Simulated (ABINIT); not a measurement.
Two runs on PbSe (Clausthalite).

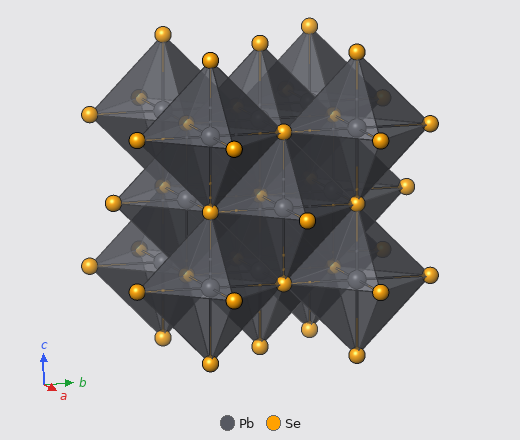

The structure (lead dark grey, selenium orange). Some periodic images of atoms are drawn too.

```xyz
2
Lattice="0.0000 3.0607 3.0607 3.0606 0.0000 3.0606 3.0606 3.0606 0.0000" Properties=species:S:1:pos:R:3 pbc="T T T"
Pb    0.0000    0.0000    0.0000
Se    3.0606    3.0607    3.0606
```

The cell and positions come from the Crystallography Open Database and are kept as given unless a step says otherwise. Spin-orbit coupling is left out unless a run names it.

The first (ABINIT, G0W0 on PBE, norm-conserving files, 4×4×4 mesh, 153 bands, screening to 163.3 eV, Godby-Needs plasmon pole) moved the gap on the mesh from 0.30 eV to 0.35 eV.

Q: What gap does the second give (ABINIT, QSGW on PBE, norm-conserving files, 4×4×4 mesh, 153 bands, screening to 163.3 eV, Godby-Needs plasmon pole, carried to self-consistency)?

0.44 eV, that is +0.10 eV from the first. Updating levels and orbitals weakens the screening, and without vertex terms the gap overshoots.

The 4×4×4 mesh is coarse for this cell, which bears on the long-range parts of exchange and screening.

Where an edge is built on 6p states of lead, bismuth or thallium, scalar-relativistic gaps usually stand too wide, by a few tenths to over one eV.

Measured cost of this study's runs, whether or not they are used above (ABINIT, PBE, PbSe, 2 atoms, cutoff 48 Ha), all on 4 MPI ranks of Intel Xeon 6975P-C (Granite Rapids), shared host:

| run | k-mesh | bands | screening cutoff | frequencies | runs | wall time |
| --- | --- | --- | --- | --- | --- | --- |
| SCF | 6×6×6 | – | – | – | 1 | 26 s |
| states at fixed density | 4×4×4 | 167 | – | – | 1 | 66 s |
| screening | 4×4×4 | 153 | 6 Ha | plasmon pole | 1 | 87 s |
| G0W0 self-energy | 4×4×4 | 153 | 6 Ha | plasmon pole | 1 | 18 s |
| QSGW self-energy, one cycle | 4×4×4 | 153 | 6 Ha | plasmon pole | 5 | 8.3 to 8.4 min each |
| screening, one cycle | 4×4×4 | 153 | 6 Ha | plasmon pole | 8 | 14 to 78 s each |

Each time is that of one step. Some steps read the files of earlier runs, which need not all be listed here.

[Paths, hosts, dates, memory and timing lines, banners, echoed tables and standing remarks are left out of the program output.]

[Logs are printed without paths, hosts, clocks, repeated set-up lines and the standing remarks that a program may print on its own settings, such as how far it seeks lower states.]

[Runs of the session that timed out or met a known fault of the program may be left out.]

[Hosts, paths, dates, database ids (printed as entryN), source tags and the programs' standing remarks are cut or masked in the printed files.]

[G0W0 gaps are taken among the corrected bands and points alone; a level outside them can change the order at an edge.]

[Where the unnamed code stands beside ABINIT at settings called matched, ABINIT's density can come from a denser mesh and the files from another edition; pairs whose starting gaps differed by over 0.03 eV were left out, so agreement reads better than it is.]
